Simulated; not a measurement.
# NdSb: which magnetic order is lowest

A self-consistent run ends on one state, which hangs on the start. Several orders of NdSb are therefore started and their energies compared.

Calculated with an electronic-structure code; PBE with U = 6 eV on Nd f; plane-wave spin-polarised DFT, collinear, default PAW files, self-consistent single point.

In doubt: a part-filled 4f shell, where there is one, can sit in one of many states, so energies may not be the lowest and differences between runs may mislead.

## 1. The starting structure

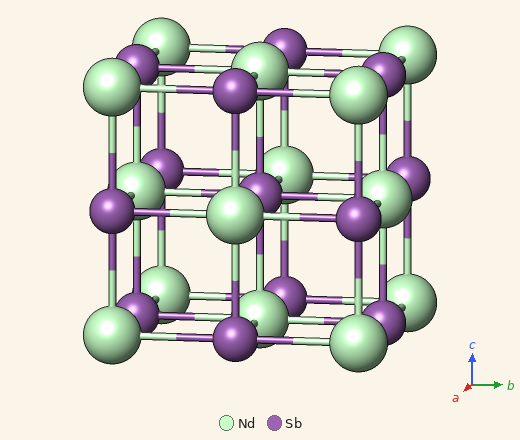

Start, viewed slightly off an axis; neodymium light green, antimony purple. This picture shows the conventional cell, with its axes. Some periodic images of atoms are drawn too.

## 2. Order 1, typed as ferro +

The first start has every moment pointing the same way.

The input, input.yaml:

```yaml
crystal:
  lattice:
    - [0.0, 3.169, 3.169]
    - [3.169, 0.0, 3.169]
    - [3.169, 3.169, 0.0]
  atoms:
    - { symbol: Nd, position: [0.0, 0.0, 0.0], spin: 3.0 }
    - { symbol: Sb, position: [0.5, 0.5, 0.5] }
magnetization:
  spin_polarized: true
kpoints:
  mp_grid: { grid: [12, 12, 12] }
hamiltonian:
  xc: pbe
  hubbard: { sites: [{ species: Nd, l: f, u_eff: 6.0 }] }
scf:
  occupations: { method: fermi_dirac, width: 0.15 }
checkpoint:
  write: ground.run
  compress: false
  write_wavefunctions: false
  write_every: 100000
```

On the command line:

```sh
$ dft run input.yaml --threads 2 --pin off --max-ram 5120MiB --backend cpu --events-out ev --progress --plain --runs-dir out
```

Numbers of over 12 decimals in the logs are rounded to 6 here.

What it wrote:

```text
Nd: projections on atomic orbitals take those of the free atom [Kr 4d10] 4f4 5s2 5p6 5d0 6s2, of charge +0.00 (hamiltonian.pseudopotentials.projection_atoms); the dataset's partial waves leave at most 1.1e-3 of an orbital's norm unspanned inside its sphere
Sb: projections on atomic orbitals take those of the free atom [Kr] 4d10 5s2 5p3, of charge +0.00 (hamiltonian.pseudopotentials.projection_atoms); the dataset's partial waves leave at most 3.6e-6 of an orbital's norm unspanned inside its sphere
band count auto-derived: 23 (N_el = 29.0; filled up to band 15; 20 by the electrons, moments and atoms)
Engine: dft, aarch64-unknown-linux-gnu
Pseudopotentials: kind: paw
Pseudopotential: Nd, paw, valence charge 14, recommended cutoff 420 eV (normal), Nd.paw
Pseudopotential: Sb, paw, valence charge 15, recommended cutoff 420 eV (normal), Sb.paw
Functional definition: PBE
  parameter kappa = 0.804
  parameter beta = 0.066725
  exchange = pbe_x(kappa = kappa, mu = beta*pi^2/3)
  correlation = pbe_c(beta = beta)
Crystal: 2 atoms, lattice volume = 63.650 Å³
Basis set: ecut = 420 eV, 1243 PW (Γ)
Bands: 26, of which v1, the nominal top of the filled ones, is band 15 counted from 1 (14 counted from 0)
Symmetry: 48 space group operations
Space group: Fm-3m (ITA 225), of the structure as read, at distance tolerance 4.0e-5 Å
Magnetic group: BNS 225.116 (UNI 1618), of the structure as read, at distance tolerance 4.0e-5 Å
k-points: 72 of 1728
Non-local potential: Nd, projectors of the file, l = 0: 3, l = 1: 2, l = 2: 2, l = 3: 3
Non-local potential: Sb, projectors of the file, l = 0: 2, l = 1: 2, l = 2: 2, l = 3: 2
PAW form: soft (Blöchl's): semilocal exchange-correlation on the pseudo side does not see the compensation charge
PAW one-centre angular grid: Nd, 590 points (default); XC on 64 Gauss nodes
PAW one-centre angular grid: Sb, 590 points (default); XC on 64 Gauss nodes
Initial density: superposition of atomic densities (chi_scale 0.1, normalization cell, long waves kept (reshape's long-wave potential 0.00 eV rms))
Initial wavefunctions: pseudopotential atomic-orbital guess
Functional: x = pbe(κ = 0.804, μ = 0.219515), c = pbe(β = 0.066725)
SCF iter   1: F=—  HF=-13816.717317 eV  |F-HF|=—  |Δ(HF+E_count)|=         —  Δρ=4.07e-2 (↑3.60e-2 ↓4.07e-2)  dr2=1.29e0  dr2_m=6.83e-1  M=2.995 μB ∫|m|=3.093 μB  β_m=0.30  ethr=3.10e-3  ⟨swp⟩=5.3  Hψ=17495  notcnv=0  defer=82
preconditioner: auto → Kerker (q_TF=auto, 2.393 Å⁻¹)  [metal: Δε(μ)=0.033 eV  Ē_g=7.631 eV  σ=0.150 eV  W_gap=0.06  n_scr=14 (ndim 8)  ℏωp=15.4 eV  f_vac=0.000  D(μ)=0.56/eV (n_scr^D=0)]
spin=Collinear: Kerker preconditioning applied to the charge; magnetization (m = ρ↑ − ρ↓) channel mixes plain (no charge-response kernel on spin).
SCF iter   2: F=—  HF=-13816.777700 eV  |F-HF|=—  |Δ(HF+E_count)|=   6.04e-2  Δρ=2.92e-2 (↑2.52e-2 ↓2.92e-2)  dr2=5.47e-1  dr2_m=3.49e-1  M=3.005 μB ∫|m|=3.105 μB  β_m=0.61  ethr=3.10e-3  ⟨swp⟩=2.0  Hψ=5118  notcnv=0
SCF iter   3: F=—  HF=-13816.991435 eV  |F-HF|=—  |Δ(HF+E_count)|=   2.14e-1  Δρ=3.44e-3 (↑3.10e-3 ↓3.44e-3)  dr2=1.26e-2  dr2_m=2.88e-3  M=3.011 μB ∫|m|=3.124 μB  β_m=0.70  ethr=1.89e-3  ⟨swp⟩=2.2  Hψ=7467  notcnv=0
SCF iter   4: F=—  HF=-13817.003788 eV  |F-HF|=—  |Δ(HF+E_count)|=   1.24e-2  Δρ=1.04e-3 (↑1.04e-3 ↓1.00e-3)  dr2=2.87e-3  dr2_m=4.71e-5  M=3.018 μB ∫|m|=3.134 μB  β_m=0.80  ethr=4.34e-5  ⟨swp⟩=2.0  Hψ=5956  notcnv=0
SCF iter   5: F=—  HF=-13817.005844 eV  |F-HF|=—  |Δ(HF+E_count)|=   2.06e-3  Δρ=5.35e-4 (↑5.35e-4 ↓4.18e-4)  dr2=7.94e-4  dr2_m=1.56e-5  M=3.021 μB ∫|m|=3.140 μB  β_m=0.90  ethr=9.89e-6  ⟨swp⟩=1.0  Hψ=3769  notcnv=0
SCF iter   6: F=—  HF=-13817.005736 eV  |F-HF|=—  |Δ(HF+E_count)|=   1.08e-4  Δρ=1.98e-4 (↑1.98e-4 ↓1.60e-4)  dr2=4.03e-5  dr2_m=1.14e-5  M=3.021 μB ∫|m|=3.141 μB  β_m=0.93  ethr=2.74e-6  ⟨swp⟩=2.0  Hψ=5280  notcnv=0
Symmetry: 24 space group operations
k-points: 98 of 1728
Initial density: handed on by an earlier stage of this run
SCF iter   1: F=—  HF=-13817.011109 eV  |F-HF|=—  |Δ(HF+E_count)|=         —  Δρ=2.36e-2 (↑2.36e-2 ↓1.99e-4)  dr2=4.05e-2  dr2_m=8.13e-2  M=3.025 μB ∫|m|=3.141 μB  ethr=3.45e-6  ⟨swp⟩=8.1  Hψ=30235  notcnv=0  defer=78
iteration 1: the SCF starts in the orbital order of the open f shells that the search before it chose, by its bands or by converging an SCF in each of two, with that order's moments; no other order was found more than 0.2 meV higher (one found slightly lower counts as degenerate)
preconditioner: auto → Kerker (q_TF=auto, 2.393 Å⁻¹)  [metal: Δε(μ)=0.068 eV  Ē_g=7.765 eV  σ=0.150 eV  W_gap=0.11  n_scr=14 (ndim 8)  ℏωp=15.4 eV  f_vac=0.000  D(μ)=0.39/eV (n_scr^D=0)]
spin=Collinear: Kerker preconditioning applied to the charge; magnetization (m = ρ↑ − ρ↓) channel mixes plain (no charge-response kernel on spin).
SCF iter   2: F=—  HF=-13817.017022 eV  |F-HF|=—  |Δ(HF+E_count)|=   5.91e-3  Δρ=6.77e-4 (↑6.77e-4 ↓3.77e-4)  dr2=9.47e-5  dr2_m=1.29e-4  M=3.024 μB ∫|m|=3.136 μB  β_m=0.30  ethr=3.45e-6  ⟨swp⟩=3.4  Hψ=12968  notcnv=0
SCF iter   3: F=—  HF=-13817.017033 eV  |F-HF|=—  |Δ(HF+E_count)|=   1.11e-5  Δρ=4.29e-4 (↑4.29e-4 ↓2.84e-4)  dr2=5.14e-5  dr2_m=5.99e-5  M=3.024 μB ∫|m|=3.135 μB  β_m=0.51  ethr=3.26e-7  ⟨swp⟩=2.0  Hψ=7640  notcnv=0
SCF iter   4: F=—  HF=-13817.017108 eV  |F-HF|=—  |Δ(HF+E_count)|=   7.44e-5  Δρ=1.13e-4 (↑1.13e-4 ↓9.38e-5)  dr2=1.79e-5  dr2_m=4.12e-6  M=3.023 μB ∫|m|=3.134 μB  β_m=0.72  ethr=1.77e-7  ⟨swp⟩=2.1  Hψ=8077  notcnv=0
SCF iter   5: F=—  HF=-13817.017112 eV  |F-HF|=—  |Δ(HF+E_count)|=   4.91e-6  Δρ=1.54e-5 (↑1.31e-5 ↓1.54e-5)  dr2=7.11e-7  dr2_m=1.66e-8  M=3.023 μB ∫|m|=3.133 μB  β_m=0.86  ethr=6.18e-8  ⟨swp⟩=2.0  Hψ=7958  notcnv=0
SCF iter   6: F=-13817.017112 eV  HF=-13817.017112 eV  |F-HF|=7.86e-9  |Δ(HF+E_count)|=   4.34e-8  Δρ=5.17e-6 (↑5.05e-6 ↓5.17e-6)  dr2=9.03e-8  dr2_m=1.56e-9  M=3.023 μB ∫|m|=3.133 μB  ethr=3.45e-10  ⟨swp⟩=5.2  Hψ=18176  notcnv=0
SCF 1 converged in 6 iterations: F = -13817.017112 eV  dr2 = 9.03e-8
  greatest PAW one-centre occupation: 0.995 electrons in one spin orbital (limit 2), on the Sb atom at site 1 (counted from 0), in its partial waves of l = 2
SCF converged after 12 iterations (6 of them in the search for the orbital order of the open f shells)
Magnetization: 3.0234 μB (16.0117 up, 12.9883 down)
Absolute magnetization: 3.1332 μB (∫|ρ↑−ρ↓|, with the PAW one-centre terms)
Spin contamination: 0.0234 ħ² per cell (⟨S²⟩ above its minimum at these occupations)
Per-site moments (μB) at R_I (Å): [(3.015885, 1.307212), (-0.047317, 1.307212)]
Free energy (F): -13817.017112 eV
Harris-Foulkes:  -13817.017112 eV  (|F-HF|=7.86e-9)
Internal energy: -13816.985823 eV  (E = F + TS)
E sigma→0 (E₀):  -13817.001468 eV
Entropy (-TS):   -0.031289 eV (-15.645 meV/atom)
Fermi energy:    10.838947 eV
--- Per-component energies (eV) ---
  E_band       = -198.942597
  E_kinetic    = 572.625205
  E_local      = -2371.428315  (includes V_loc(G=0)·N_el)
  E_nonlocal   = 400.758389
  E_hartree    = 1034.492465
  E_xc         = -366.722052
  E_vxc        = -343.524468  (∫ρ·V_xc dr)
  E_hubbard    = 0.281858  (on-site DFT+U / exact-exchange correction)
  E_vhub       = -8.604206  (the Hubbard potential's part of the band-sum identity)
  E_paw        = -10374.376949  (= ΣΔE_a)
  E_vpaw       = -517.763564  (= ΣTr[D̂ρ^β])
  E_aug_tail   = -0.000002  (compensation charges beyond the density's cutoff)
  E_ewald      = -2712.616421
  E_smearing   = -0.031289  (= −TS)
  E_closure    = -0.000000  (closes the sum)
  Σ components = -13817.017112   (vs F -13817.017112, Δ=0.00e0)
--- Band table (eV; the first three rows and the last of 196) ---
  k-point 0 ↑: bands = [... 11 lower, 5.2694, 5.2694, 11.2447, 11.2447, 11.2447, 11.7152, 11.7152, 11.7152, ... 7 higher]
  k-point 1 ↑: bands = [... 11 lower, 5.2680, 5.2700, 10.6661, 10.8452, 10.8452, 11.8342, 11.8342, 11.8619, ... 7 higher]
  k-point 2 ↑: bands = [... 11 lower, 5.2645, 5.2727, 9.6932, 10.2146, 10.2146, 11.9439, 12.0448, 12.0448, ... 7 higher]
  k-point 97 ↓: bands = [... 11 lower, 9.0153, 9.0167, 13.0302, 13.1761, 13.4422, 13.4858, 13.5132, 13.8161, ... 7 higher]
Occupation matrices written to <dir>
```

Run time: 59 s. Hardware: 2 threads of Arm Neoverse N1, shared host; peak memory 0.63 GiB.

Reading the cycles: dr2 is the Hartree energy of the density residual (eV), the measure of convergence; HF is the Harris–Foulkes estimate of the energy, which meets the free energy F at convergence.

Site moment by atom:

```
atom  site moment (μB)
 Nd1              3.02
 Sb2             -0.05
```

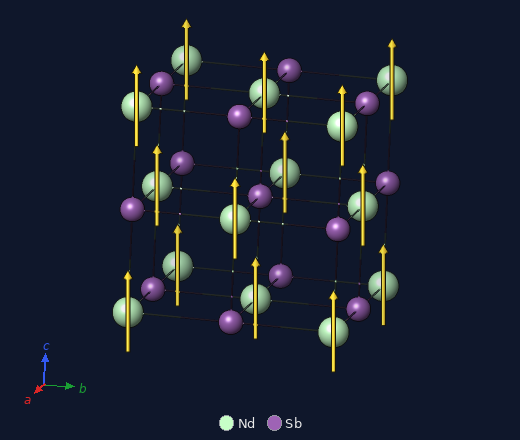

Site moment as arrows, the longest 3.02 μB. Up and down stand for the sign. Arrows give size and sign along the axis of quantisation, drawn up and down the page. Some periodic images of atoms are drawn too.

The run ends ferromagnetic, with moments up to 3.02 μB.

## 3. Run 2 (antiferro q=(0,0,1/2) +−)

Wavevectors q are in fractions of the reciprocal vectors of the first cell as typed.

Now an order with opposed moments, at the same cutoff and smearing.

The shells start from the occupation matrices of the lowest run so far, in the hope that the orders share one orbital state.

This order needs a doubled cell of 4 atoms.

The input, input.yaml:

```yaml
crystal:
  lattice:
    - [0.0, 3.169, 3.169]
    - [3.169, 0.0, 3.169]
    - [6.338, 6.338, 0.0]
  atoms:
    - { symbol: Nd, position: [0.0, 0.0, 0.0], spin: 3.0 }
    - { symbol: Nd, position: [0.0, 0.0, 0.5], spin: -3.0 }
    - { symbol: Sb, position: [0.5, 0.5, 0.25] }
    - { symbol: Sb, position: [0.5, 0.5, 0.75] }
magnetization:
  spin_polarized: true
kpoints:
  mp_grid: { grid: [12, 12, 6] }
hamiltonian:
  xc: pbe
  hubbard:
    occupation_matrices:
      a0_more:
        matrix:
          - [0.2341, 0.0, 0.0, 0.4102, 0.0, 0.0, 0.0]
          - [0.0, 0.9674, 0.0, 0.0, 0.0, 0.1578, 0.0]
          - [0.0, 0.0, 0.1731, 0.0, 0.0, 0.0, -0.3629]
          - [0.4102, 0.0, 0.0, 0.772, 0.0, 0.0, 0.0]
          - [0.0, 0.0, 0.0, 0.0, 0.002, 0.0, 0.0]
          - [0.0, 0.1578, 0.0, 0.0, 0.0, 0.0387, 0.0]
          - [0.0, 0.0, -0.3629, 0.0, 0.0, 0.0, 0.833]
      a0_less:
        matrix:
          - [0.0086, 0.0, 0.0, -0.0005, 0.0, 0.0, 0.0]
          - [0.0, 0.0049, 0.0, 0.0, 0.0, -0.0024, 0.0]
          - [0.0, 0.0, 0.0058, 0.0, 0.0, 0.0, 0.0027]
          - [-0.0005, 0.0, 0.0, 0.0034, 0.0, 0.0, 0.0]
          - [0.0, 0.0, 0.0, 0.0, 0.002, 0.0, 0.0]
          - [0.0, -0.0024, 0.0, 0.0, 0.0, 0.0071, 0.0]
          - [0.0, 0.0, 0.0027, 0.0, 0.0, 0.0, 0.0062]
    sites:
      - { site: 0, l: f, u_eff: 6.0, starting_ns: [{ spin: up, occupation_matrix: a0_more }, { spin: down, occupation_matrix: a0_less }] }
      - { site: 1, l: f, u_eff: 6.0, starting_ns: [{ spin: up, occupation_matrix: a0_less }, { spin: down, occupation_matrix: a0_more }] }
scf:
  occupations: { method: fermi_dirac, width: 0.15 }
  lower_state_search: "off"
checkpoint:
  write: ground.run
  compress: false
  write_wavefunctions: false
  write_every: 100000
```

What it wrote:

```text
Warning: crystal.symmetry: narrowed to the stabiliser of the occupation matrices — unitary ops 12 → 2, anti-unitary 12 → 2; lowered by the specified shells (site 0, l: f), (site 1, l: f); largest admitted image defect 4.4e-16, smallest excluded 6.7e-5 — at a rounding scale rather than a splitting's, so precision (not physics) most likely lowered the group: (i) a fixed point transcribed at too few decimals — re-emit the block at full precision (to 7 decimals or more, rounded to nearest) from a symmetrised source (a converged report's `n_mat` / `n_mat_spinor`) (of a frozen-density pass: in the run whose state it reads); [rest of the remark cut]
[...]
band count auto-derived: 45, from the close of a first SCF at 39 (N_el = 58.0; filled up to band 29; 39 by the electrons, moments and atoms)
[...]
Crystal: 4 atoms, lattice volume = 127.300 Å³
Basis set: ecut = 420 eV, 2467 PW (Γ)
Bands: 39, of which v1, the nominal top of the filled ones, is band 29 counted from 1 (28 counted from 0)
Symmetry: 2 space group operations
k-points: 436 of 864
[...]
Starting moments: Σ|m| = 6 μB on 2 of 4 sites
[...]
SCF iter   1: F=—  HF=-27632.123862 eV  |F-HF|=—  |Δ(HF+E_count)|=         —  Δρ=5.14e-2 (↑5.14e-2 ↓5.14e-2)  dr2=4.23e0  dr2_m=2.46e0  M=0.000 μB ∫|m|=6.848 μB  β_m=1.00  ethr=3.10e-3  ⟨swp⟩=5.9  Hψ=62883  notcnv=0
[...]
SCF iter   9: F=—  HF=-27634.036427 eV  |F-HF|=—  |Δ(HF+E_count)|=   6.13e-3  Δρ=1.57e-4 (↑1.57e-4 ↓1.57e-4)  dr2=1.00e-4  dr2_m=6.90e-6  M=0.000 μB ∫|m|=6.353 μB  β_m=0.30  ethr=2.78e-7  ⟨swp⟩=2.7  Hψ=32352  notcnv=0
[...]
spin-set hold released at iteration 9 (site moments contracting): the magnetisation degrees of freedom join the quasi-Newton model from the next iteration; the mixer history was flushed
SCF iter  10: F=—  HF=-27634.039647 eV  |F-HF|=—  |Δ(HF+E_count)|=   3.22e-3  Δρ=7.87e-5 (↑7.87e-5 ↓7.87e-5)  dr2=2.70e-5  dr2_m=1.62e-6  M=0.000 μB ∫|m|=6.353 μB  β_m=0.64  ethr=1.72e-7  ⟨swp⟩=2.0  Hψ=28393  notcnv=0
[...]
SCF iter  16: F=-27634.042861 eV  HF=-27634.042861 eV  |F-HF|=8.13e-8  |Δ(HF+E_count)|=   1.06e-6  Δρ=1.83e-6 (↑1.83e-6 ↓1.83e-6)  dr2=2.37e-9  dr2_m=1.73e-9  M=0.000 μB ∫|m|=6.350 μB  ethr=2.81e-12  ⟨swp⟩=6.2  Hψ=61684  notcnv=0
SCF 1, on 39 bands, converged in 16 iterations: F = -27634.042861 eV; the run's SCF on all bands comes behind
[...]
The result of the SCF on 39 bands, without forces or a stress, told ahead of the SCF on all bands, whose result is the run's:
SCF converged after 16 iterations
Magnetization: 0.0000 μB (29.0000 up, 29.0000 down)
Absolute magnetization: 6.3513 μB (∫|ρ↑−ρ↓|, with the PAW one-centre terms)
[...]
Per-site moments (μB) at R_I (Å): [(3.043456, 1.307212), (-3.043456, 1.307212), (-2.9658474843533014e-18, 1.307212), (-7.533001945555553e-18, 1.307212)]
Free energy (F): -27634.042861 eV
[...]
Internal energy: -27633.980723 eV  (E = F + TS)
E sigma→0 (E₀):  -27634.011792 eV
Entropy (-TS):   -0.062138 eV (-15.535 meV/atom)
Fermi energy:    10.838547 eV
[...]
--- Specified on-site occupations, and those of the state reported ---
  electrons in the specified blocks: 6.1166 specified, 6.1139 found
  site 1 (l=f) ↓: largest change of an orbital's occupation 0.0015; electrons 3.0203 specified, 3.0220 found; spectral distance 0.0018
  site 0 (l=f) ↑: largest change of an orbital's occupation 0.0015; electrons 3.0203 specified, 3.0220 found; spectral distance 0.0018
[...]
--- Band table (eV; the first three rows and the last of 872) ---
  k-point 0 ↑: bands = [... 25 lower, 8.9535, 11.2862, 11.2862, 11.2889, 11.8636, 11.8636, 11.8690, 12.1991, ... 6 higher]
  k-point 1 ↑: bands = [... 25 lower, 9.0386, 10.7041, 10.8918, 10.8918, 11.9746, 11.9746, 11.9910, 12.2094, ... 6 higher]
  k-point 2 ↑: bands = [... 25 lower, 9.2895, 9.7233, 10.2672, 10.2672, 12.0398, 12.1298, 12.1298, 12.2178, ... 6 higher]
  k-point 435 ↓: bands = [... 25 lower, 9.0199, 9.0663, 9.5059, 9.6338, 11.8800, 11.9616, 12.1166, 12.1360, ... 6 higher]
Bands: 45, of which v1, the nominal top of the filled ones, is band 29 counted from 1 (28 counted from 0)
[...]
Starting moments: Σ|m| = 6 μB on 2 of 4 sites; this step starts from the density that it was given
iter 1 solved again at ethr=5.54e-7 eV; its pass at ethr=3.10e-3 eV (dr2=3.21e-4 eV) is discarded
SCF iter   1: F=—  HF=-27634.042861 eV  |F-HF|=—  |Δ(HF+E_count)|=         —  Δρ=2.04e-6 (↑2.04e-6 ↓2.04e-6)  dr2=5.15e-9  dr2_m=1.74e-9  M=0.000 μB ∫|m|=6.350 μB  β_m=0.30  ethr=5.54e-7  ⟨swp⟩=3.9  Hψ=128054  notcnv=0
eigensolver tolerance schedule: the retry pair's looser diagonalisation over-reported the residual by 62394.86 of it (diagonalisation noise at an unbounded share of the residual, at the tolerance the schedule requests for it); recorded, not acted on — ethr = c·dr2/N_el stays at c = 1.0e-1
[...]
SCF iter   2: F=-27634.042861 eV  HF=-27634.042861 eV  |F-HF|=8.07e-8  |Δ(HF+E_count)|=   3.05e-7  Δρ=1.76e-6 (↑1.76e-6 ↓1.76e-6)  dr2=1.86e-9  dr2_m=1.72e-9  M=0.000 μB ∫|m|=6.350 μB  ethr=8.88e-12  ⟨swp⟩=8.9  Hψ=97117  notcnv=0
SCF 2 converged in 2 iterations: F = -27634.042861 eV  dr2 = 1.86e-9
SCF converged after 18 iterations (16 of them on 39 bands)
Magnetization: 0.0000 μB (29.0000 up, 29.0000 down)
Absolute magnetization: 6.3513 μB (∫|ρ↑−ρ↓|, with the PAW one-centre terms)
[...]
Per-site moments (μB) at R_I (Å): [(3.043458, 1.307212), (-3.043458, 1.307212), (8.293630828929794e-18, 1.307212), (-1.8792638748502214e-17, 1.307212)]
Free energy (F): -27634.042861 eV
[...]
Internal energy: -27633.980723 eV  (E = F + TS)
E sigma→0 (E₀):  -27634.011792 eV
Entropy (-TS):   -0.062139 eV (-15.535 meV/atom)
Fermi energy:    10.838545 eV
[...]
--- Specified on-site occupations, and those of the state reported ---
  electrons in the specified blocks: 6.1166 specified, 6.1139 found
[...]
--- Band table (eV; the first three rows and the last of 872) ---
  k-point 0 ↑: bands = [... 25 lower, 8.9535, 11.2862, 11.2862, 11.2889, 11.8636, 11.8636, 11.8689, 12.1991, ... 12 higher]
  k-point 1 ↑: bands = [... 25 lower, 9.0386, 10.7041, 10.8918, 10.8918, 11.9746, 11.9746, 11.9910, 12.2094, ... 12 higher]
  k-point 2 ↑: bands = [... 25 lower, 9.2895, 9.7233, 10.2672, 10.2672, 12.0398, 12.1298, 12.1298, 12.2178, ... 12 higher]
  k-point 435 ↓: bands = [... 25 lower, 9.0199, 9.0663, 9.5059, 9.6338, 11.8800, 11.9615, 12.1166, 12.1360, ... 12 higher]
Occupation matrices written to <dir>
```

It took 5.9 min on 2 threads; peak memory 3.5 GiB.

Site moment by atom:

```
atom  site moment (μB)
 Nd1              3.04
 Nd2             -3.04
 Sb3              0.00
 Sb4              0.00
```

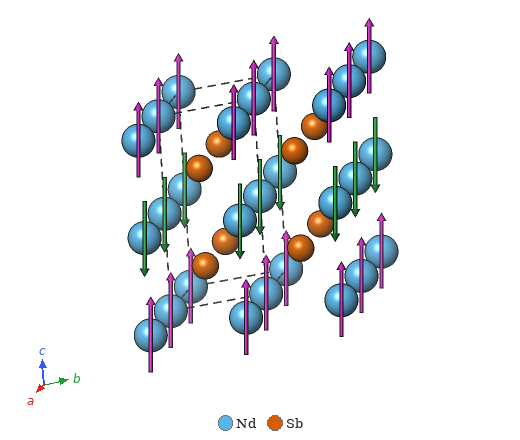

Site moment as arrows, the longest 3.04 μB. Up and down stand for the sign. Arrows give size and sign along the axis of quantisation, drawn up and down the page. The two directions have two colours. 2×2×1 cells are drawn. Some periodic images of atoms are drawn too.

The run ends antiferromagnetic, with moments up to 3.04 μB, 2.16 meV an atom below the first run in free energy.

(Continued in part 2 of 2.)

[Logs and program files are shortened in this print: banners, set-up blocks, solver, clock and traceback lines can be left out without a mark of their own.]

[Logs are printed without paths, hosts, clocks, repeated set-up lines and the standing remarks that a program may print on its own settings, such as how far it seeks lower states.]

[Hosts, paths, dates, database ids (printed as entryN), source tags and the programs' standing remarks are cut or masked in the printed files.]

[Where a cell is said to come from a database of computed structures, the database is the Materials Project.]
